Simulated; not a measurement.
# GaN (P6_3mc): V_Ga-H, q = −1

One charge state (−1) of a complex in GaN (P6_3mc), run in a cell of 72 host atoms with 1 Ga taken out and 1 H put in.

Calculated with an electronic-structure code; plane-wave PAW DFT, r2SCAN and HSE06; relaxation and single points of a defect supercell at fixed charge in a uniform background.

## 1. Starting point

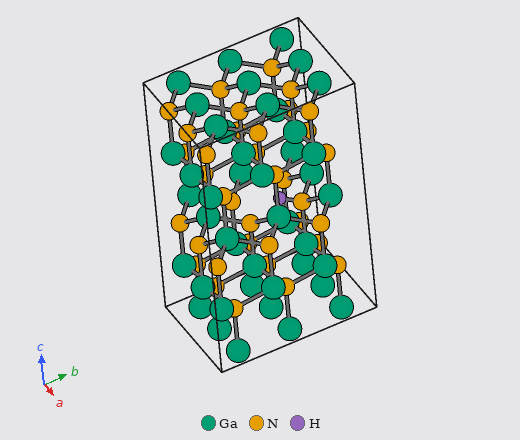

The cell as given, slightly off an axis (gallium teal, nitrogen orange, hydrogen purple). Some periodic images of atoms are drawn too.

The cell holds 72 atoms: 35 Ga, 36 N and 1 H. Its edges and angles: a = 9.550 Å, b = 9.550 Å, c = 10.368 Å, α = 90.0°, β = 90.0°, γ = 120.0°. It derives from GaN (space group P6_3mc). Nearest the centre at fractional (0.444, 0.556, 0.500): H72 at 0.92 Å, N11 at 1.95 Å, N42 at 1.95 Å, N34 at 1.95 Å, N39 at 1.95 Å, Ga13 at 3.18 Å, Ga44 at 3.18 Å, Ga36 at 3.18 Å. The cell carries charge −1.

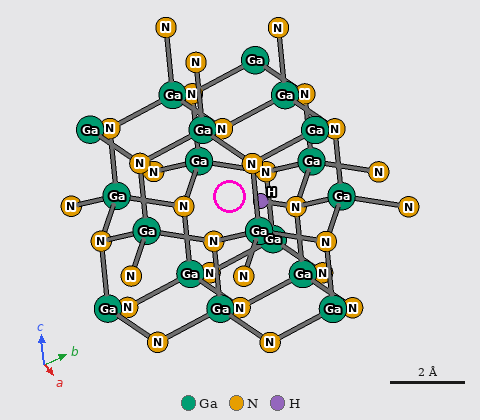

The atoms within 5 Å of the centre. A ring marks the centre wherever it is empty.

Coordinates:

```xyz
72
Lattice="9.5498 0.0000 0.0000 -4.7749 8.2704 0.0000 0.0000 0.0000 10.3677" Properties=species:S:1:pos:R:3 pbc="T T T"
Ga    1.5916    0.9189    2.5873
Ga    0.0000    1.8378    5.1792
N     1.5916    0.9189    4.5405
N     0.0000    1.8378    1.9486
Ga    1.5916    0.9189    7.7711
Ga    0.0000    1.8378   10.3630
N     1.5916    0.9189    9.7243
N     0.0000    1.8378    7.1324
Ga    0.0000    3.6757    2.5873
Ga   -1.5917    4.5947    5.1792
N     0.0000    3.6757    4.5405
N    -1.5917    4.5947    1.9486
Ga    0.0000    3.6757    7.7711
Ga   -1.5917    4.5947   10.3630
N     0.0000    3.6757    9.7243
N    -1.5917    4.5947    7.1324
Ga   -1.5917    6.4325    2.5873
Ga   -3.1833    7.3515    5.1792
N    -1.5917    6.4325    4.5405
N    -3.1833    7.3515    1.9486
Ga   -1.5917    6.4325    7.7711
Ga   -3.1833    7.3515   10.3630
N    -1.5917    6.4325    9.7243
N    -3.1833    7.3515    7.1324
Ga    4.7750    0.9189    2.5873
Ga    3.1832    1.8378    5.1792
N     4.7750    0.9189    4.5405
N     3.1832    1.8378    1.9486
Ga    4.7750    0.9189    7.7711
Ga    3.1832    1.8378   10.3630
N     4.7750    0.9189    9.7243
N     3.1832    1.8378    7.1324
Ga    3.1833    3.6757    2.5873
N     3.1833    3.6757    4.5405
N     1.5916    4.5947    1.9486
Ga    3.1833    3.6757    7.7711
Ga    1.5916    4.5947   10.3630
N     3.1833    3.6757    9.7243
N     1.5916    4.5947    7.1324
Ga    1.5917    6.4325    2.5873
Ga    0.0000    7.3515    5.1792
N     1.5917    6.4325    4.5405
N     0.0000    7.3515    1.9486
Ga    1.5917    6.4325    7.7711
Ga    0.0000    7.3515   10.3630
N     1.5917    6.4325    9.7243
N     0.0000    7.3515    7.1324
Ga    7.9582    0.9189    2.5873
Ga    6.3666    1.8378    5.1792
N     7.9582    0.9189    4.5405
N     6.3666    1.8378    1.9486
Ga    7.9582    0.9189    7.7711
Ga    6.3666    1.8378   10.3630
N     7.9582    0.9189    9.7243
N     6.3666    1.8378    7.1324
Ga    6.3666    3.6757    2.5873
Ga    4.7749    4.5947    5.1792
N     6.3666    3.6757    4.5405
N     4.7749    4.5947    1.9486
Ga    6.3666    3.6757    7.7711
Ga    4.7749    4.5947   10.3630
N     6.3666    3.6757    9.7243
N     4.7749    4.5947    7.1324
Ga    4.7749    6.4325    2.5873
Ga    3.1833    7.3515    5.1792
N     4.7749    6.4325    4.5405
N     3.1833    7.3515    1.9486
Ga    4.7749    6.4325    7.7711
Ga    3.1833    7.3515   10.3630
N     4.7749    6.4325    9.7243
N     3.1833    7.3515    7.1324
H     1.5917    5.4613    4.8780
```

The host's dielectric constants go in as inputs: (5.83, 5.83, 6.02) for the electrons alone, (10.10, 10.10, 11.19) with the ions, computed on the host (DFPT, PBEsol).

The cell's shortest repeat is 9.5 Å.

The total moment is held at 1 μB.

## 2. Geometry, r2SCAN

Each atom starts 0.05 Å or so off its site in a random direction: a symmetric start keeps its symmetry, and would miss off-centre moves and Jahn–Teller distortions. Forces are taken at one point at (¼, ¼, ¼). The cell holds 1 electron more than the neutral one, with a uniform background that keeps it neutral on the whole. The electron count is odd, so at least one spin is unpaired; this run locks the moment at 1 μB.

qm1_M1.relax/input.yaml reads:

```yaml
crystal:
  lattice:
    - [3.18327261, 0.0, 0.0]
    - [-1.5916363, 2.75679494, 0.0]
    - [0.0, 0.0, 5.18383173]
  atoms:
    - { symbol: Ga, position: [0.666667, 0.333333, 0.499106] }
    - { symbol: Ga, position: [0.333333, 0.666667, 0.999106] }
    - { symbol: "N", position: [0.666667, 0.333333, 0.875894] }
    - { symbol: "N", position: [0.333333, 0.666667, 0.375894] }
  supercell: [3, 3, 2]
  defects:
    - { vacancy: 33 }
    - { interstitial: { symbol: H, position: [0.496837, 0.660341, 0.470503] } }
total_charge: -1
basis:
  ecutwfc: 500
  xc_grid: 2
hamiltonian:
  xc: r2scan
  pseudopotentials: { kind: paw, paw: { folder: soft_1 } }
kpoints:
  mp_grid: { grid: [1, 1, 1], shift: [0.25, 0.25, 0.25] }
magnetization:
  spin_polarized: true
  initial_magnetization: 1
  spin_locking: { lock_magnetization: hard }
scf:
  occupations: { method: fixed }
  max_iter: 100
output:
  forces: true
  charged_corrections:
    epsilon: [5.83, 5.83, 6.02]
    static_epsilon: [10.1, 10.1, 11.19]
    defect_position: [0.444444, 0.555556, 0.499553]
relax:
  f_tol: 0.02
  max_steps: 60
  random_displacement: { amplitude: 0.05, seed: 829 }
checkpoint:
  write: "../qm1_M1.relax.run"
  compress: false
  write_wavefunctions: true
  write_every: 100000
```

Started as:

```bash
$ dft run input.yaml --threads 32 --pin off --max-ram 84787MiB --backend cuda --events-out ev --progress --plain --runs-dir out --max-vram 78GiB
```

Numbers of over 12 decimals in the logs are rounded to 6 here.

Log:

```text
[... repeated set-up lines and file paths are left out, and long positions are rounded to six places ...]
Warning: This run holds its total moment fixed (magnetization.spin_locking.lock_magnetization: hard) and mixes its density by anderson or broyden (scf.mixing.algorithm, typed or taken by auto). [...]
Engine: dft, aarch64-unknown-linux-gnu
Pseudopotentials: kind: paw
Pseudopotential: Ga, paw, valence charge 13, recommended cutoff 500 eV (meta_gga), soft_1/Ga.paw
Pseudopotential: N, paw, valence charge 5, recommended cutoff 500 eV (meta_gga), soft_1/N.paw
Pseudopotential: H, paw, valence charge 1, recommended cutoff 500 eV (meta_gga), soft_1/H.paw
Functional definition: r2SCAN
  parameter k0 = 0.174
  parameter k1 = 0.065
  parameter a1 = 4.9479
  exchange = r2scan_x(k0 = k0, k1 = k1, a1 = a1)
  correlation = r2scan_c
[...]
Crystal: 72 atoms, lattice volume = 818.845 Å³
Basis set: ecut = 500 eV, 20899 PW (Γ), exchange–correlation on 144×144×160 points (8 copies of the dense FFT grid, shifted against one another)
Bands: 391, of which v1, the nominal top of the filled ones, is band 319 counted from 1 (318 counted from 0)
Symmetry: 1 space group operations
k-points: 1
Non-local potential: Ga, projectors of the file, l = 0: 2, l = 1: 2, l = 2: 3, l = 3: 1
Non-local potential: N, projectors of the file, l = 0: 2, l = 1: 2, l = 2: 1
Non-local potential: H, projectors of the file, l = 0: 2, l = 1: 1
PAW form: soft (Blöchl's): semilocal exchange-correlation on the pseudo side does not see the compensation charge
PAW frozen core: Ga, regenerated for the run's functional (the file was generated under x = pbe(κ = 0.804, μ = 0.219515), c = pbe(β = 0.066725))
PAW frozen core: N, regenerated for the run's functional (the file was generated under x = pbe(κ = 0.804, μ = 0.219515), c = pbe(β = 0.066725))
PAW one-centre angular grid: Ga, 590 points (default); XC on 160 Gauss nodes
PAW one-centre angular grid: N, 302 points (default); XC on 160 Gauss nodes
PAW one-centre angular grid: H, 302 points (default); XC on 160 Gauss nodes
Initial density: superposition of atomic densities (chi_scale 0.1, normalization cell, long waves kept (reshape's long-wave potential 0.27 eV rms))
Starting moments: Σ|m| = 1 μB on 72 of 72 sites
Initial wavefunctions: pseudopotential atomic-orbital guess
[...]
Functional: x = r2scan, c = r2scan; τ floored in thin density (d = 2e-4 eV/Å³)
SCF iter   1: F=—  HF=-146574.851900 eV  |Δ(HF+E_count)|=         —  Δρ=5.66e-2 (↑5.50e-2 ↓5.66e-2)  dr2=8.41e1  dr2_τ=2.56e0  dr2_m=3.30e-1  M=1.000 μB ∫|m|=1.076 μB  Hψ=2061
preconditioner: auto → Resta (q_TF=auto, 2.616 Å⁻¹)  ε∞=4.4  [insulator: Δε(μ)=0.300 eV  Ē_g=17.722 eV  n_scr=236 (ndim 8)  ℏωp=32.8 eV  f_vac=0.000  ε∞_Penn≈4.4]
spin=Collinear: Resta preconditioning applied to the charge; magnetization (m = ρ↑ − ρ↓) channel mixes plain (no charge-response kernel on spin).
SCF iter   2: F=—  HF=-146561.954463 eV  |Δ(HF+E_count)|=    1.29e1  Δρ=3.55e-2 (↑3.55e-2 ↓3.54e-2)  dr2=3.05e1  dr2_τ=1.29e-1  dr2_m=2.48e-2  M=1.000 μB ∫|m|=1.217 μB  Hψ=1489  κ⁻¹=1.0e0(r=1)
[...]
SCF iter  16: F=-146560.159450 eV  HF=-146560.159445 eV  |Δ(HF+E_count)|=   2.12e-5  Δρ=1.68e-5 (↑1.51e-5 ↓1.68e-5)  dr2=4.47e-6  dr2_τ=4.44e-8  dr2_m=7.87e-8  M=1.000 μB ∫|m|=1.221 μB  Hψ=2065
SCF 1 converged in 16 iterations: F = -146560.159450 eV  dr2 = 4.47e-6
  greatest PAW one-centre occupation: 0.995 electrons in one spin orbital (limit 2), on the Ga atom at site 35 (counted from 0), in its partial waves of l = 2
relax step   1: F+E_penalty+E_count = -146560.15944994 eV  Δ(F+E_penalty+E_count) = +0.000e0 eV  max|allowed force component| = 2.217e0 eV/Å  Δτ_max = 0.0000 Å  (16 SCF iters, dr2 threshold 1.00e-5 eV, accepted)
[...]
Starting moments: Σ|m| = 1 μB on 72 of 72 sites; this step starts from the density that it was given
[...]
SCF 2 converged in 11 iterations: F = -146561.938537 eV  dr2 = 8.57e-6
[...]
SCF 3 converged in 11 iterations: F = -146562.466099 eV  dr2 = 2.95e-6
[...]
SCF 4 converged in 10 iterations: F = -146562.472082 eV  dr2 = 1.28e-6
[...]
SCF 5 converged in 10 iterations: F = -146562.481000 eV  dr2 = 3.47e-7
[...]
SCF 6 converged in 8 iterations: F = -146562.481251 eV  dr2 = 8.49e-8
[...]
SCF 7 converged in 11 iterations: F = -146562.481104 eV  dr2 = 1.79e-8
[...]
SCF 8 converged in 11 iterations: F = -146562.481251 eV  dr2 = 8.55e-9
[...]
SCF 9 converged in 12 iterations: F = -146562.481090 eV  dr2 = 6.35e-9
[...]
SCF 10 converged in 11 iterations: F = -146562.481277 eV  dr2 = 1.02e-8
[...]
iter 1 solved again at ethr=1.66e-12 eV; its pass at ethr=3.10e-3 eV (dr2=1.06e-8 eV) is discarded
SCF iter   1: F=—  HF=-146562.481277 eV  |Δ(HF+E_count)|=         —  Δρ=7.89e-7 (↑3.94e-7 ↓7.89e-7)  dr2=1.01e-8  dr2_τ=1.37e-10  dr2_m=7.60e-10  M=1.000 μB ∫|m|=1.217 μB  Hψ=2809
[...]
SCF iter   2: F=-146562.481277 eV  HF=-146562.481277 eV  |Δ(HF+E_count)|=   5.59e-9  Δρ=7.10e-7 (↑3.83e-7 ↓7.10e-7)  dr2=1.26e-8  dr2_τ=4.44e-11  dr2_m=3.68e-10  M=1.000 μB ∫|m|=1.217 μB  Hψ=1429
SCF 11 converged in 2 iterations: F = -146562.481277 eV  dr2 = 1.26e-8
[...]
NSCF: frozen V_eff on 1 k-points
the band table was solved once a step of the walk had ended and its energy, with any forces and stress, was formed, with the checks that follow a solve (2877 applications of the Hamiltonian). They found nothing against the state; [...]
SCF converged after 2 iterations
Stability not checked: this state was not tested for a lower state beside it, because the mixer in use, unlike msr1, does not test its closes by its own steps (another_mixer; see scf.mixing.algorithm and scf.lower_state_search)
Magnetization: 1.0000 μB (319.0000 up, 318.0000 down)
Absolute magnetization: 1.2191 μB (∫|ρ↑−ρ↓|, with the PAW one-centre terms)
Spin contamination: 0.0097 ħ² per cell (⟨S²⟩ above its minimum at these occupations)
Per-site moments (μB) at R_I (Å): [(-6.336018997733455e-5, 0.800467), (0.000230623, 0.773546), (0.00203579, 0.800129), [... 6 left out ...]
Free energy (F): -146562.481277 eV
Harris-Foulkes:  -146562.481277 eV  (|F-HF|=2.91e-9)
Internal energy: -146562.481277 eV  (E = F + TS)
E sigma→0 (E₀):  -146562.481277 eV
Fermi energy:    9.664591 (↑ 9.443955, ↓ 9.664591) eV
--- Per-component energies (eV) ---
  E_band       = -702.089494
  E_kinetic    = 8569.097425
  E_local      = -51323.922225  (includes V_loc(G=0)·N_el)
  E_nonlocal   = -1818.705613
  E_hartree    = 32226.420663
  E_xc         = -4131.702581
  E_vxc        = -5010.061853  (∫ρ·V_xc dr)
  E_paw        = -75080.160222  (= ΣΔE_a)
  E_vpaw       = -15845.368139  (= ΣTr[D̂ρ^β])
  E_aug_tail   = 0.000797  (compensation charges beyond the density's cutoff)
  E_vtau       = 274.029808  (kinetic-family band-sum trace: ∫τ·v_τ [+ j·A + Jᵃ·Aᵃ] dr)
  E_ewald      = -54979.587902
  E_core_change = -23.921620  (= ΣΔE_core)
  E_smearing   = -0.000000  (= −TS)
  E_closure    = 0.000000  (closes the sum)
  E_deformation_potential = -17.762424  (in the stress; not in F)
  Σ components = -146562.481277   (vs F -146562.481277, Δ=0.00e0)
--- Forces (eV/Å), atoms counted from 1 ---
  atom   1  Ga     0.00015644    -0.00005857     0.00002253
  atom   2  Ga     0.00062938     0.00058213     0.00093065
  [... 4 atoms left out ...]
  [... 66 more lines of this table ...]
  max |Σ_I F_I| component: 6.06e-3 eV/Å
--- Charged-cell corrections in eV (Makov–Payne, q = -1.000 e, ε = [10.100, 10.100, 11.190]) ---
  F (periodic)     = -146562.481277  (uncorrected; the corrections below are reported, never added to it)
  E_corr1          = +0.209877  (monopole, q²α_M/2ε̄L, of the cell on which ε is isotropic)
  F Makov-Payne    = -146562.271400  (F + E_corr1; no measured alignment; for a localised charge, not one spread in a band: unchecked)
  no potential alignment in this run, which stands beside a crystal: run the host's input off dft write-host-input, and read the two finished runs by dft place-levels (neither reads a slab, a wire or a sheet, whose cell leaves a vacuum)
--- Band table (eV) ---
  k-point 0 ↑: bands = ["-7.5354", "-7.3529", "-7.2655", "-7.1491", "-7.0923", "-7.0218", "-6.9019", "-6.8564", "-6.8336", "-6.7814", [... rest cut ...]
  k-point 0 ↓: bands = ["-7.5237", "-7.3464", "-7.2421", "-7.1374", "-7.0806", "-6.9976", "-6.8881", "-6.8404", "-6.8232", "-6.7783", [... rest cut ...]
--- Relaxed structure (10 steps of the walk, 8 accepted, 0 SCFs on fresh bases) ---
  F+E_penalty+E_count = -146562.48127749 eV   max|allowed force component| = 4.495e-3 eV/Å
  atoms:
    - { symbol: Ga, position: [0.222088, 0.111412, 0.249865] }
    - { symbol: Ga, position: [0.113766, 0.227328, 0.499141] }
    [... 4 atoms left out ...]
  [... 66 more lines of this table ...]
```

It took 18 s on 1 × NVIDIA GB200 with 32 threads of Arm Neoverse V2, shared host; peak memory 2.3 GiB; 52 s of CPU time.

The steps of the relaxation:

| step | energy less that of the first step (eV) | largest force component (eV/Å) |
| --- | --- | --- |
| 1 | 0.0000 | 2.2169 |
| 2 | -1.7791 | 0.9674 |
| 3 | -2.3066 | 0.3853 |
| 4 | -2.3126 | 0.1796 |
| 5 | -2.3215 | 0.0762 |
| 6 | -2.3218 | 0.0227 |
| 7 | -2.3217 | 0.0230 |
| 8 | -2.3218 | 0.0226 |
| 9 | -2.3216 | 0.0244 |
| 10 | -2.3218 | 0.0045 |

Relaxation steps 7, 9 were tried and not accepted.

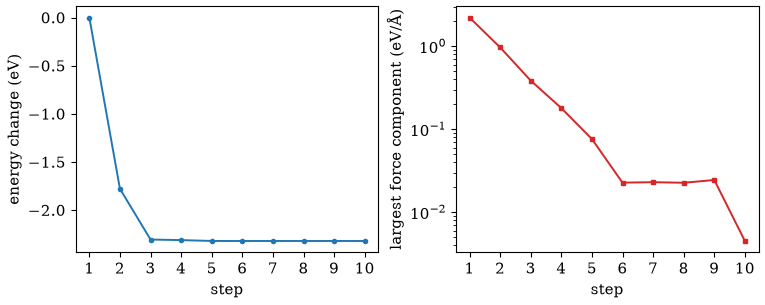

Energy and largest force along the relaxation.

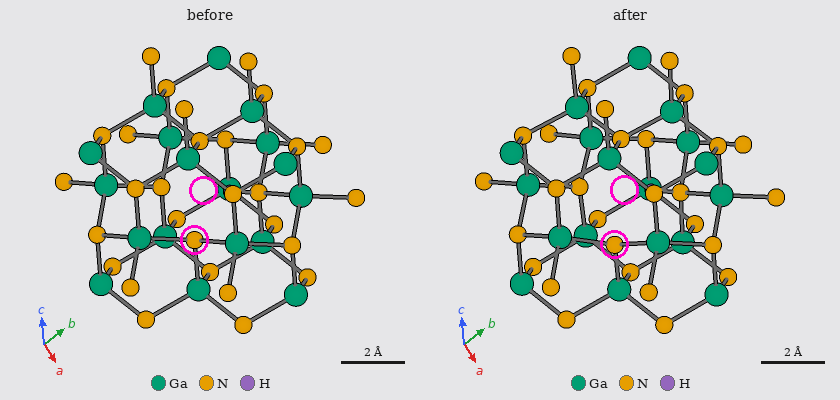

Before and after: the atoms that start within 5 Å of the centre. N34, which moves most, is ringed if it is among them. A ring with no atom in it marks the empty centre. H lies hidden behind other atoms in this view.

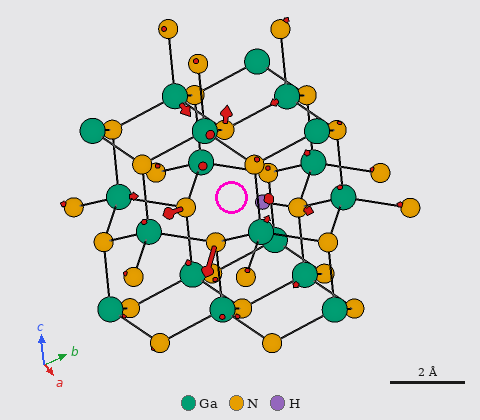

Displacements in the relaxation from the typed sites near the centre, exaggerated; the longest in the cell stands for 0.19 Å. A ring marks the centre wherever it is empty.

The atoms that moved most (Å, from the sites as typed, ahead of the random displacement):

| atom | dx | dy | dz | length |
| --- | --- | --- | --- | --- |
| N34 | 0.161 | -0.086 | -0.065 | 0.194 |
| N11 | -0.109 | -0.055 | -0.053 | 0.133 |
| N39 | 0.019 | 0.012 | 0.083 | 0.086 |
| Ga13 | 0.049 | 0.025 | -0.046 | 0.072 |
| H72 | -0.045 | 0.045 | -0.005 | 0.063 |
| N42 | -0.009 | 0.040 | -0.023 | 0.047 |
| Ga36 | -0.030 | 0.022 | -0.025 | 0.045 |
| Ga2 | 0.002 | 0.041 | -0.005 | 0.041 |

The largest force component ends at 0.0045 eV/Å, within the tolerance of 0.02 eV/Å. The energy fell by 2.32 eV, counted from the randomly displaced start.

Neighbours of the ideal centre at the end:

| atom | distance (Å) |
| --- | --- |
| H72 | 0.963 |
| N42 | 1.992 |
| N39 | 2.038 |
| N11 | 2.078 |
| N34 | 2.138 |
| Ga13 | 3.109 |
| Ga36 | 3.136 |
| Ga10 | 3.145 |
| Ga2 | 3.146 |
| Ga44 | 3.150 |
| Ga9 | 3.158 |
| Ga26 | 3.175 |
| Ga57 | 3.177 |
| Ga40 | 3.182 |
| Ga65 | 3.182 |
| Ga33 | 3.184 |

Neighbours of the added atoms: H72: N42 1.03, Ga41 2.44, Ga40 2.48 Å.

[end of part 1 of 2]

[Logs are printed without paths, hosts, clocks, repeated set-up lines and the standing remarks that a program may print on its own settings, such as how far it seeks lower states.]

[Hosts, paths, dates, database ids (printed as entryN), source tags and the programs' standing remarks are cut or masked in the printed files.]

[A defect's name tells the site on which it was built; relaxed atoms can leave that site.]

[For some hosts the program warned that the k-mesh of the response run may be too coarse for force constants and the static dielectric constant; such warnings are not shown here.]
